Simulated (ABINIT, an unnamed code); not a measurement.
# LiTaO3 (R3c): G0W0 with ABINIT, start to end, part 2 of 3

Wanted: ground state, empty states, screening and self-energy for LiTaO3 (R3c).

ABINIT 10.8.3; LDA and many-body steps on it, plane waves. Known limits of the many-body steps: not at the basis limit; no spin-orbit coupling.

So far. Step 2 (Ground state): The gap is indirect, with the least direct gap 0.02 eV higher.

### Step 3. Bands along the symmetry lines

Level of this step: DFT, LDA, plane waves, norm-conserving pseudopotentials (ABINIT).

Levels along a band path, at the cheap level, show where the edges lie and whether the meshes to come will hold them.

File run.abi:

```
acell 3*1.0 Angstrom
rprim 
  2.576999999999 1.487831643701 4.594333333300
  -2.576999999999 1.487831643701 4.594333333300
  -0.000000000000 -2.975663287402 4.594333333300
ntypat 3
znucl 3 73 8
natom 10
typat 1 1 2 2 3 3 3 3 3 3
xred 
  0.280800000000 0.280800000000 0.280800000000
  0.780800000000 0.780800000000 0.780800000000
  0.000900000000 0.000900000000 0.000900000000
  0.500900000000 0.500900000000 0.500900000000
  0.119270000000 0.363700000000 0.726430000000
  0.726430000000 0.119270000000 0.363700000000
  0.363700000000 0.726430000000 0.119270000000
  0.226430000000 0.863700000000 0.619270000000
  0.863700000000 0.619270000000 0.226430000000
  0.619270000000 0.226430000000 0.863700000000
pp_dirpath "pseudos"
pseudos "Li.upf, Ta.upf, O.upf"
ecut 36
iscf -2
irdden 1
kptopt 0
nkpt 31
kpt 
  0.00000000 0.00000000 0.00000000
  -0.12500000 -0.12500000 -0.12500000
  -0.25000000 -0.25000000 -0.25000000
  -0.37500000 -0.37500000 -0.37500000
  -0.50000000 -0.50000000 -0.50000000
  -0.50000000 -0.43414546 -0.56585454
  -0.50000000 -0.36829091 -0.63170909
  -0.50000000 -0.30243636 -0.69756363
  -0.50000000 -0.23658182 -0.76341818
  -0.23658182 0.23658182 -0.50000000
  -0.17743636 0.17743636 -0.50000000
  -0.11829091 0.11829091 -0.50000000
  -0.05914546 0.05914546 -0.50000000
  0.00000000 0.00000000 -0.50000000
  0.00000000 0.00000000 -0.37500000
  0.00000000 0.00000000 -0.25000000
  0.00000000 0.00000000 -0.12500000
  0.00000000 0.00000000 0.00000000
  0.00000000 0.09207273 -0.09207273
  0.00000000 0.18414546 -0.18414546
  0.00000000 0.27621818 -0.27621818
  -0.00000000 0.36829091 -0.36829091
  -0.36829091 0.00000000 -0.63170909
  -0.40121818 0.00000000 -0.59878182
  -0.43414546 0.00000000 -0.56585454
  -0.46707273 0.00000000 -0.53292727
  -0.50000000 0.00000000 -0.50000000
  -0.37500000 0.00000000 -0.37500000
  -0.25000000 0.00000000 -0.25000000
  -0.12500000 0.00000000 -0.12500000
  0.00000000 0.00000000 0.00000000
istwfk *1
nband 41
nbdbuf 2
tolwfr 1e-08
nstep 40
prtwf 0
prtvol 0
indata_prefix "in"
outdata_prefix "out"
tmpdata_prefix "tmp"
```

Started as:

```sh
> OMP_NUM_THREADS=1 mpirun -n 16 abinit run.abi > log
```

Numbers of over 12 decimals in the logs are rounded to 6 here.

The program printed:

```text
.Version 10.8.3 of ABINIT. v10.8.2 released Aug 2026.

 Symmetries : space group R3 c (#161); Bravais hR (rhombohedral)
[... echo of the input left out ...]
== DATASET  1 ==================================================================
-   mpi_nproc: 16, omp_nthreads: 1 (-1 if OMP is not activated)

--- !DatasetInfo
iteration_state: {dtset: 1, }
dimensions: {natom: 10, nkpt: 31, mband: 41, nsppol: 1, nspinor: 1, nspden: 1, mpw: 7380, }
cutoff_energies: {ecut:  36.0, pawecutdg:  -1.0, }
electrons: {nelect:   6.80000000E+01, charge:   0.00000000E+00, occopt:   1.00000000E+00, tsmear:   1.00000000E-02, }

 Real(R)+Recip(G) space primitive vectors, cartesian coordinates (Bohr,Bohr^-1):
 R(1)=  4.8698242  2.8115943  8.6820317  G(1)=  0.1026731  0.0592783  0.0383935
 R(2)= -4.8698242  2.8115943  8.6820317  G(2)= -0.1026731  0.0592783  0.0383935
 R(3)=  0.0000000 -5.6231887  8.6820317  G(3)=  0.0000000 -0.1185567  0.0383935
 Unit cell volume ucvol=  7.1324472E+02 bohr^3
 Angles (23,13,12)=  5.61709503E+01  5.61709503E+01  5.61709503E+01 degrees

 getcut: wavevector=  0.0000  0.0000  0.0000  ngfft=  60  60  60
         ecut(hartree)=     36.000   => boxcut(ratio)=   2.14780

--- Pseudopotential description ------------------------------------------------
- Li Generated using ONCVPSP code by D. R. Hamann
-  3.00000   3.00000  180309                  znucl, zion, pspdat
12 -1012 1 -1 1944                            pspcod,pspxc,lmax,lloc,mmax
     nproj     2     2     0     0
  pspatm : epsatm=    2.61415252
         --- l  ekb(1:nproj) -->
             0   -4.854561   -1.448487
             1   -2.179236   -0.444438
 pspatm: atomic psp has been read  and splines computed

- Ta Generated using ONCVPSP code by D. R. Hamann
- 73.00000  13.00000  180309                  znucl, zion, pspdat
12 -1012 3 -1 1432                            pspcod,pspxc,lmax,lloc,mmax
     nproj     2     2     2     2
  pspatm : epsatm=   21.65286212
         --- l  ekb(1:nproj) -->
             0   11.831622    1.485322
[...]
pspatm: atomic psp has been read  and splines computed

- O Generated using ONCVPSP code by D. R. Hamann
-  8.00000   6.00000  201201                  znucl, zion, pspdat
12 -1012 2 -1 926                             pspcod,pspxc,lmax,lloc,mmax
     nproj     2     2     1     0
  pspatm : epsatm=    6.27558587
         --- l  ekb(1:nproj) -->
[...]
2   -1.033686
 pspatm: atomic psp has been read  and splines computed

--------------------------------------------------------------------------------

================================================================================
 prteigrs : about to open file out_EIG
 Non-SCF case, kpt    1 (  0.00000  0.00000  0.00000), residuals and eigenvalues=
  3.07E-09  8.40E-09  7.94E-09  5.97E-09  1.60E-09  2.22E-09  2.82E-09  5.10E-09
[...]
2.9603E-01  3.5973E-01  3.5973E-01  3.7960E-01  3.9557E-01

--- !ResultsGS
iteration_state: {dtset: 1, }
comment   : Summary of ground state results
lattice_vectors:
- [  4.8698242,   2.8115943,   8.6820317, ]
- [ -4.8698242,   2.8115943,   8.6820317, ]
- [ -0.0000000,  -5.6231887,   8.6820317, ]
lattice_lengths: [  10.34398,   10.34398,   10.34398, ]
lattice_angles: [ 56.171,  56.171,  56.171, ] # degrees, (23, 13, 12)
lattice_volume:   7.1324472E+02
convergence: {deltae:  0.000E+00, res2:  0.000E+00, residm:  9.972E-09, diffor:  0.000E+00, }
etotal    :  -2.44164345E+02
entropy   :   0.00000000E+00
fermie    :   1.43679842E-01
cartesian_stress_tensor: null
pressure_GPa: null
xred      :
- [  2.8080E-01,   2.8080E-01,   2.8080E-01, Li]
- [  7.8080E-01,   7.8080E-01,   7.8080E-01, Li]
- [  9.0000E-04,   9.0000E-04,   9.0000E-04, Ta]
- [  5.0090E-01,   5.0090E-01,   5.0090E-01, Ta]
- [  1.1927E-01,   3.6370E-01,   7.2643E-01,  O]
- [  7.2643E-01,   1.1927E-01,   3.6370E-01,  O]
- [  3.6370E-01,   7.2643E-01,   1.1927E-01,  O]
- [  2.2643E-01,   8.6370E-01,   6.1927E-01,  O]
- [  8.6370E-01,   6.1927E-01,   2.2643E-01,  O]
- [  6.1927E-01,   2.2643E-01,   8.6370E-01,  O]
cartesian_forces: null
force_length_stats: {min: null, max: null, mean: null, }

 Integrated electronic density in atomic spheres:
 ------------------------------------------------
 Atom  Sphere_radius  Integrated_density
[...]
================================================================================

 ----iterations are completed or convergence reached----

 Mean square residual over all n,k,spin=   51.342E-10; max=  99.723E-10
 reduced coordinates (array xred) for   10 atoms
[...]
0.863700000000      0.619270000000      0.226430000000
       0.619270000000      0.226430000000      0.863700000000

 cartesian coordinates (angstrom) at end:
    1     -0.000000    -0.000000     3.870266
    2      0.000000     0.000000    10.761766
    3     -0.000000    -0.000000     0.012405
[...]
9      0.629896     1.532630     7.853553
   10      1.012349    -1.311821     7.853553
 length scales=  1.889726125908  1.889726125908  1.889726125908 bohr
              =  1.000000000000  1.000000000000  1.000000000000 angstroms
 prteigrs : about to open file out_EIG
 Eigenvalues (hartree) for nkpt=  31  k points:
 kpt#   1, nband= 41, wtk=  1.00000, kpt=  0.0000  0.0000  0.0000 (reduced coord)
[...]
kpt#   2, nband= 41, wtk=  1.00000, kpt= -0.1250 -0.1250 -0.1250 (reduced coord)
[...]
kpt#   3, nband= 41, wtk=  1.00000, kpt= -0.2500 -0.2500 -0.2500 (reduced coord)
[...]
kpt#  30, nband= 41, wtk=  1.00000, kpt= -0.1250  0.0000 -0.1250 (reduced coord)
[...]
0.40534
 kpt#  31, nband= 41, wtk=  1.00000, kpt=  0.0000  0.0000  0.0000 (reduced coord)
[...]
0.06415    0.09527    0.11513    0.11868    0.11868    0.12572    0.12572    0.12960
   0.14291    0.14291    0.28318    0.28318    0.29603    0.35973    0.35973    0.37960
   0.39557

== END DATASET(S) ==============================================================
================================================================================

 -outvars: echo values of variables after computation  --------
            nband          41
             nkpt          31
          spgroup         161
 [... the other variables as echoed above ...]

 Calculation completed.
```

This step gave:

| Quantity | Value |
| --- | --- |
| gap | 3.798 eV |
| k of the valence top | -0.125, -0.125, -0.125 |
| k of the conduction bottom | 0, 0, 0 |
| least direct gap | 3.817 eV |

The gap is 3.798 eV, +0.002 eV from the run before at this level.

Electronic bands along the path, in eV, zero at the top of the highest filled band:

```tsv
point	band 31	band 32	band 33	band 34	band 35	band 36	band 37	band 38
Γ	-0.49	-0.38	-0.02	-0.02	3.80	3.80	4.15	5.88
T	-0.30	-0.30	-0.30	-0.30	5.17	5.17	5.47	5.47
H2	-0.70	-0.70	-0.31	-0.31	4.37	4.37	5.22	5.22
jump to H0	-0.70	-0.70	-0.31	-0.31	4.37	4.37	5.22	5.22
L	-0.35	-0.35	-0.24	-0.24	4.60	4.60	5.27	5.27
Γ	-0.49	-0.38	-0.02	-0.02	3.80	3.80	4.15	5.88
S0	-0.84	-0.52	-0.44	-0.15	4.00	4.53	5.20	5.26
jump to S2	-0.84	-0.52	-0.44	-0.15	4.00	4.53	5.20	5.26
F	-0.89	-0.58	-0.45	-0.26	3.86	4.51	5.12	5.19
Γ	-0.49	-0.38	-0.02	-0.02	3.80	3.80	4.15	5.88
```

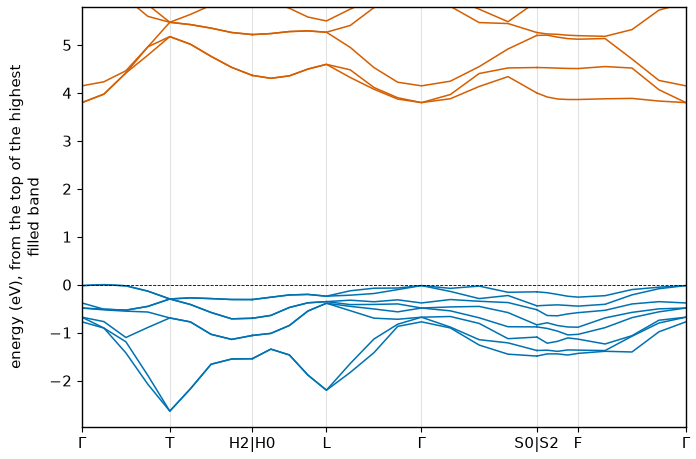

Electronic bands along the path; lines of filled and empty bands in two colours.

### Step 4. Empty states on the mesh, 4×4×4 mesh, 569 bands

The sums over transitions need many empty states on a uniform mesh; this step solves for them.

File run.abi:

```
acell 3*1.0 Angstrom
rprim 
  2.576999999999 1.487831643701 4.594333333300
  -2.576999999999 1.487831643701 4.594333333300
  -0.000000000000 -2.975663287402 4.594333333300
ntypat 3
znucl 3 73 8
natom 10
typat 1 1 2 2 3 3 3 3 3 3
xred 
  0.280800000000 0.280800000000 0.280800000000
  0.780800000000 0.780800000000 0.780800000000
  0.000900000000 0.000900000000 0.000900000000
  0.500900000000 0.500900000000 0.500900000000
  0.119270000000 0.363700000000 0.726430000000
  0.726430000000 0.119270000000 0.363700000000
  0.363700000000 0.726430000000 0.119270000000
  0.226430000000 0.863700000000 0.619270000000
  0.863700000000 0.619270000000 0.226430000000
  0.619270000000 0.226430000000 0.863700000000
pp_dirpath "pseudos"
pseudos "Li.upf, Ta.upf, O.upf"
ecut 36
ngkpt 4 4 4
nshiftk 1
shiftk 0 0 0
kptopt 1
chksymbreak 0
iscf -2
irdden 1
istwfk *1
nband 569
nbdbuf 50
tolwfr 1e-09
nstep 60
prtvol 0
indata_prefix "in"
outdata_prefix "out"
tmpdata_prefix "tmp"
```

Started as:

```sh
> OMP_NUM_THREADS=1 mpirun -n 13 abinit run.abi > log
```

The program printed:

```text
.Version 10.8.3 of ABINIT. v10.8.2 released Aug 2026.

 Symmetries : space group R3 c (#161); Bravais hR (rhombohedral)
[... echo of the input left out ...]
== DATASET  1 ==================================================================
-   mpi_nproc: 13, omp_nthreads: 1 (-1 if OMP is not activated)

--- !DatasetInfo
iteration_state: {dtset: 1, }
dimensions: {natom: 10, nkpt: 13, mband: 569, nsppol: 1, nspinor: 1, nspden: 1, mpw: 7373, }
cutoff_energies: {ecut:  36.0, pawecutdg:  -1.0, }
electrons: {nelect:   6.80000000E+01, charge:   0.00000000E+00, occopt:   1.00000000E+00, tsmear:   1.00000000E-02, }

 Real(R)+Recip(G) space primitive vectors, cartesian coordinates (Bohr,Bohr^-1):
 R(1)=  4.8698242  2.8115943  8.6820317  G(1)=  0.1026731  0.0592783  0.0383935
 R(2)= -4.8698242  2.8115943  8.6820317  G(2)= -0.1026731  0.0592783  0.0383935
 R(3)=  0.0000000 -5.6231887  8.6820317  G(3)=  0.0000000 -0.1185567  0.0383935
 Unit cell volume ucvol=  7.1324472E+02 bohr^3
 Angles (23,13,12)=  5.61709503E+01  5.61709503E+01  5.61709503E+01 degrees

 getcut: wavevector=  0.0000  0.0000  0.0000  ngfft=  60  60  60
         ecut(hartree)=     36.000   => boxcut(ratio)=   2.14780

--- Pseudopotential description ------------------------------------------------
- Li Generated using ONCVPSP code by D. R. Hamann
-  3.00000   3.00000  180309                  znucl, zion, pspdat
12 -1012 1 -1 1944                            pspcod,pspxc,lmax,lloc,mmax
     nproj     2     2     0     0
  pspatm : epsatm=    2.61415252
         --- l  ekb(1:nproj) -->
             0   -4.854561   -1.448487
             1   -2.179236   -0.444438
 pspatm: atomic psp has been read  and splines computed

- Ta Generated using ONCVPSP code by D. R. Hamann
- 73.00000  13.00000  180309                  znucl, zion, pspdat
12 -1012 3 -1 1432                            pspcod,pspxc,lmax,lloc,mmax
     nproj     2     2     2     2
  pspatm : epsatm=   21.65286212
         --- l  ekb(1:nproj) -->
             0   11.831622    1.485322
[...]
pspatm: atomic psp has been read  and splines computed

- O Generated using ONCVPSP code by D. R. Hamann
-  8.00000   6.00000  201201                  znucl, zion, pspdat
12 -1012 2 -1 926                             pspcod,pspxc,lmax,lloc,mmax
     nproj     2     2     1     0
  pspatm : epsatm=    6.27558587
         --- l  ekb(1:nproj) -->
[...]
2   -1.033686
 pspatm: atomic psp has been read  and splines computed

--------------------------------------------------------------------------------

================================================================================
 prteigrs : about to open file out_EIG
 Non-SCF case, kpt    1 (  0.00000  0.00000  0.00000), residuals and eigenvalues=
  2.81E-11  9.33E-10  7.89E-11  6.58E-11  2.71E-11  2.23E-11  2.09E-11  2.13E-11
[...]
-2.3129E+00 -2.3128E+00 -1.3799E+00 -1.3798E+00 -1.0880E+00 -1.0880E+00
 -1.0867E+00 -1.0839E+00 -1.0839E+00 -1.0818E+00 -4.8353E-01 -4.4889E-01
 -4.4889E-01 -4.1204E-01 -4.0625E-01 -4.0625E-01 -3.2400E-02 -2.8949E-02
[...]
5.9108E+00  5.9129E+00  5.9297E+00  5.9507E+00  5.9507E+00  5.9795E+00
  5.9972E+00  5.9974E+00  6.0209E+00  6.0445E+00  6.0470E+00  6.0477E+00
  6.0510E+00  6.0569E+00  6.0649E+00  6.0846E+00  6.1307E+00
 prteigrs : prtvol=0 or 1, do not print more k-points.

--- !ResultsGS
iteration_state: {dtset: 1, }
comment   : Summary of ground state results
lattice_vectors:
- [  4.8698242,   2.8115943,   8.6820317, ]
- [ -4.8698242,   2.8115943,   8.6820317, ]
- [ -0.0000000,  -5.6231887,   8.6820317, ]
lattice_lengths: [  10.34398,   10.34398,   10.34398, ]
lattice_angles: [ 56.171,  56.171,  56.171, ] # degrees, (23, 13, 12)
lattice_volume:   7.1324472E+02
convergence: {deltae:  0.000E+00, res2:  0.000E+00, residm:  9.999E-10, diffor:  0.000E+00, }
etotal    :  -2.44164345E+02
entropy   :   0.00000000E+00
fermie    :   1.43679842E-01
cartesian_stress_tensor: null
pressure_GPa: null
xred      :
- [  2.8080E-01,   2.8080E-01,   2.8080E-01, Li]
- [  7.8080E-01,   7.8080E-01,   7.8080E-01, Li]
- [  9.0000E-04,   9.0000E-04,   9.0000E-04, Ta]
- [  5.0090E-01,   5.0090E-01,   5.0090E-01, Ta]
- [  1.1927E-01,   3.6370E-01,   7.2643E-01,  O]
- [  7.2643E-01,   1.1927E-01,   3.6370E-01,  O]
- [  3.6370E-01,   7.2643E-01,   1.1927E-01,  O]
- [  2.2643E-01,   8.6370E-01,   6.1927E-01,  O]
- [  8.6370E-01,   6.1927E-01,   2.2643E-01,  O]
- [  6.1927E-01,   2.2643E-01,   8.6370E-01,  O]
cartesian_forces: null
force_length_stats: {min: null, max: null, mean: null, }

 Integrated electronic density in atomic spheres:
 ------------------------------------------------
 Atom  Sphere_radius  Integrated_density
[...]
================================================================================

 ----iterations are completed or convergence reached----

 Mean square residual over all n,k,spin=   39.037E-11; max=  99.993E-11
 reduced coordinates (array xred) for   10 atoms
[...]
0.863700000000      0.619270000000      0.226430000000
       0.619270000000      0.226430000000      0.863700000000

 cartesian coordinates (angstrom) at end:
    1     -0.000000    -0.000000     3.870266
    2      0.000000     0.000000    10.761766
    3     -0.000000    -0.000000     0.012405
[...]
9      0.629896     1.532630     7.853553
   10      1.012349    -1.311821     7.853553
 length scales=  1.889726125908  1.889726125908  1.889726125908 bohr
              =  1.000000000000  1.000000000000  1.000000000000 angstroms
 prteigrs : about to open file out_EIG
 Eigenvalues (hartree) for nkpt=  13  k points:
 kpt#   1, nband=569, wtk=  0.01563, kpt=  0.0000  0.0000  0.0000 (reduced coord)
[...]
5.91076    5.91289    5.92971    5.95067    5.95069    5.97955    5.99717    5.99737
   6.02092    6.04445    6.04696    6.04773    6.05097    6.05690    6.06492    6.08460
   6.13068
 prteigrs : prtvol=0 or 1, do not print more k-points.

== END DATASET(S) ==============================================================
================================================================================

 -outvars: echo values of variables after computation  --------
            nband         569
             nkpt          13
          spgroup         161
 [... the other variables as echoed above ...]

 Calculation completed.
```

This step gave:

* gap: 3.817 eV
* k of the valence top: 0, 0, 0
* k of the conduction bottom: 0, 0, 0
* least direct gap: 3.817 eV
* k points computed: 13
* lowest point of the top converged band, above the valence top: 149.0610 eV

On this mesh the gap is 3.817 eV.

### Step 5. Screening, 4×4×4 mesh, 519 bands, screening to 217.7 eV

The RPA dielectric matrix is built and inverted for each q.

This step: RPA screening on LDA, plane waves, norm-conserving pseudopotentials.

Edit run.abi of step 4 so:

```diff
@@ -28,10 +28,11 @@
 chksymbreak 0
-iscf -2
-irdden 1
 istwfk *1
-nband 569
-nbdbuf 50
-tolwfr 1e-09
-nstep 60
-prtvol 0
+occopt 1
+irdwfk 1
+optdriver 3
+nband 519
+ecuteps 8
+inclvkb 2
+awtr 1
+symchi 1
 indata_prefix "in"
```

Started as:

```sh
> OMP_NUM_THREADS=1 mpirun -n 16 abinit run.abi > log
```

The program printed:

```text
.Version 10.8.3 of ABINIT. v10.8.2 released Aug 2026.

 Symmetries : space group R3 c (#161); Bravais hR (rhombohedral)
[... echo of the input left out ...]
== DATASET  1 ==================================================================
-   mpi_nproc: 16, omp_nthreads: 1 (-1 if OMP is not activated)

--- !DatasetInfo
iteration_state: {dtset: 1, }
dimensions: {natom: 10, nkpt: 13, mband: 519, nsppol: 1, nspinor: 1, nspden: 1, mpw: 7373, }
cutoff_energies: {ecut:  36.0, pawecutdg:  -1.0, }
electrons: {nelect:   6.80000000E+01, charge:   0.00000000E+00, occopt:   1.00000000E+00, tsmear:   1.00000000E-02, }

 SCREENING: Calculation of the susceptibility and dielectric matrices

 Based on a program developped by R.W. Godby, V. Olevano, G. Onida, and L. Reining.
 Incorporated in ABINIT by V. Olevano, G.-M. Rignanese, and M. Torrent.
.Using double precision arithmetic ; gwpc =  8

[... cell and pseudopotentials left out ...]
--------------------------------------------------------------------------------

 ==== K-mesh for the wavefunctions ====
 Number of points in the irreducible wedge :    13
[... list of points left out ...]
 Together with  6 symmetry operations and time-reversal symmetry
 yields    64 points in the full Brillouin Zone.

 ==== Q-mesh for the screening function ====
 Number of points in the irreducible wedge :    13
[... list of points left out ...]
 Together with  6 symmetry operations and time-reversal symmetry
 yields    64 points in the full Brillouin Zone.

 setmesh: FFT mesh size selected  =    48x   48x   48
          total number of points  =       110592

 vcoul_init : cutoff-mode = AUXILIARY_FUNCTION
 q-points for optical limit:   1
     1)      0.000010    0.000020    0.000030

- screening: taking advantage of time-reversal symmetry
- Maximum band index for partially occupied states nbvw = 34
- Remaining bands to be divided among processors   nbcw = 485
- Number of bands treated by each node ~30

 Number of electrons calculated from density =   68.0000; Expected =   68.0000
 average of density, n =  0.095339
 r_s =    1.3579
 omega_plasma =   29.7845 [eV]

 calculating chi0 at frequencies [eV] :
  1    0.000000E+00    0.000000E+00
  2    0.000000E+00    2.978453E+01

--------------------------------------------------------------------------------
  q-point number  1        q = ( 0.000000, 0.000000, 0.000000) [r.l.u.]
--------------------------------------------------------------------------------
[... chi0 elements left out ...]
 For q-point:  0.000010 0.000020 0.000030
  dielectric constant =   4.9076
  dielectric constant without local fields =   5.3506

  Average fulfillment of the sum rule on Im[epsilon] for q-point    1 :     89.24  [%]
[... wings left out ...]
  q-point number  2        q = ( 0.250000, 0.000000, 0.000000) [r.l.u.]
--------------------------------------------------------------------------------
[... chi0 elements left out ...]
  Average fulfillment of the sum rule on Im[epsilon] for q-point    2 :     93.54  [%]

 [... 11 further q-points ...]
```

Numbers from this step:

* ε∞ with local fields, on this mesh, along the program's q direction: 4.908
* the same without local fields: 5.351
* plasma frequency: 29.78 eV
* plane waves in the screening matrix: 773

Local fields lower ε∞ by 8 %.

[end of part 2 of 3]

[Paths, hosts, dates, memory and timing lines, banners, echoed tables and standing remarks are left out of the program output.]

[Logs are printed without paths, hosts, clocks, repeated set-up lines and the standing remarks that a program may print on its own settings, such as how far it seeks lower states.]

[Runs of the session that timed out or met a known fault of the program may be left out.]

[Hosts, paths, dates, database ids (printed as entryN), source tags and the programs' standing remarks are cut or masked in the printed files.]

[G0W0 gaps are taken among the corrected bands and points alone; a level outside them can change the order at an edge.]

[Where the unnamed code stands beside ABINIT at settings called matched, ABINIT's density can come from a denser mesh and the files from another edition; pairs whose starting gaps differed by over 0.03 eV were left out, so agreement reads better than it is.]
